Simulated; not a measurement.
# Monolayer BaBiClO₂: bands and energy distribution curves

A single sheet of BaBiClO₂, cut from the crystal (space group I4mm), with relaxed atoms (a = 4.097 Å in the plane). On the left, the states along lines of the zone; on the right, cuts at fixed wave vector, each scaled to its own maximum. Computed with PBEsol (a plane-wave cutoff of 420 eV and 6 × 6 × 1 k-points). Zero is the highest filled state on the path.

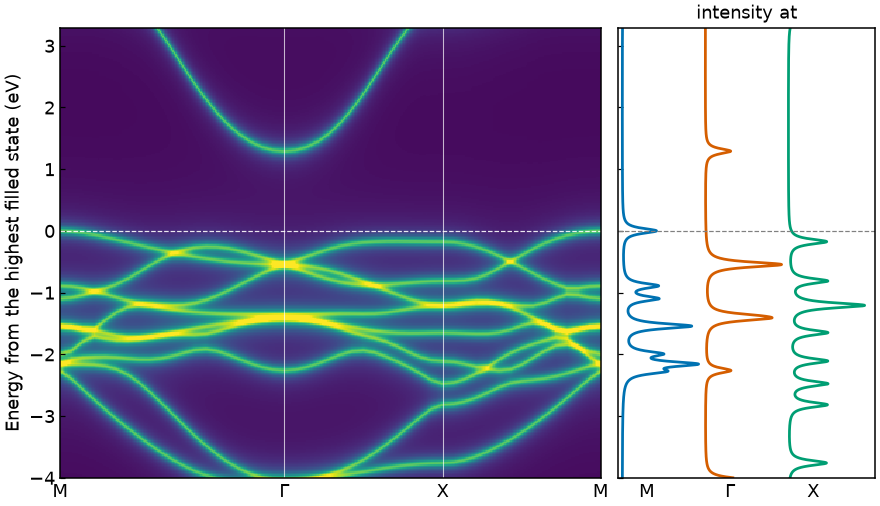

The highest filled state on the path lies at M, the lowest empty one at Γ: an indirect gap of 1.29 eV, with 1.77 eV for the smallest vertical step, between Γ and X, about 14 % of the way from Γ. The layer is polar: the vacuum levels on its two sides differ by 2.4 eV, and that field shifts the states of one face against those of the other. Read downwards, the filled peaks at Γ begin at −0.55 and −1.41 eV.

For this picture levels are drawn 100 meV wide (full width at half height), and joined by number between the computed points, so a crossing can look like a narrow gap; bright means much weight. The map holds no matrix elements and no lifetime beyond the drawn width, so a measured spectrum would differ in brightness. Photoemission itself sees only the part below zero. Whether BaBiClO₂ takes this crystal structure at room conditions isn't tested here. Gaps from this functional are too small as a rule. Spin–orbit coupling is left out; a second run with it takes the gap on the mesh from 1.29 to 1.28 eV.

Cost of the run (SCF, states at listed k-points, fields at the nuclei and DOS, PBEsol, BaBiClO2, 5 atoms, k-mesh 6×6×1, cutoff 420 eV): 59 s of wall time on 2 threads of Arm Neoverse N1, shared host.
